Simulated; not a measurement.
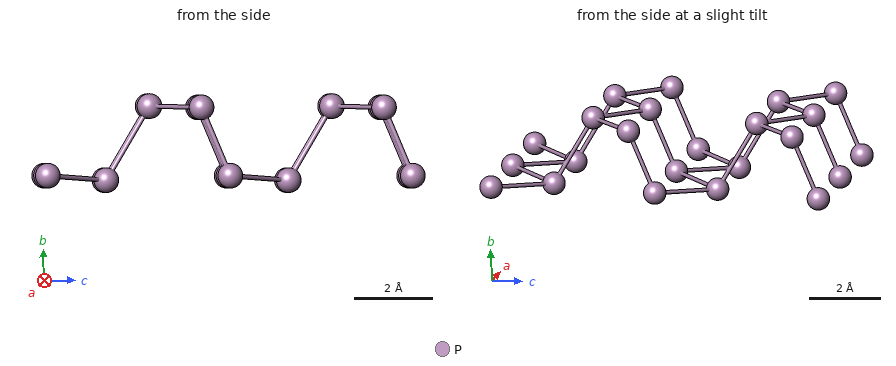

A ball-and-stick picture of a periodic sheet, seen from the side and from the side at a slight tilt. The surface normal points up in side views; the vacuum is left out. 2×2 cells are drawn in the plane, with atoms at the edges repeated.

The cell holds 4 P.

> How far does the slab extend along the normal?

About 1.9 Å from the lowest to the highest atom.

> Give the sequence of planes from the top.

Two planes: P / P.

Provenance: a structure listed in the Materials Project. The cell was then strained or its atoms displaced on purpose. A calculation with the program used it as input.

At this level of theory the run's own cell isn't at rest (forces up to 6.5 eV/Å), so its distances can differ from those at equilibrium, the more so the softer the solid.

The PBEsol single point behind this (4 atoms in its input) took 27 s (wall time) on one thread of Arm Neoverse V1, with a peak memory of 0.53 GiB. The host was shared, so the time is rough. The program was a development build.
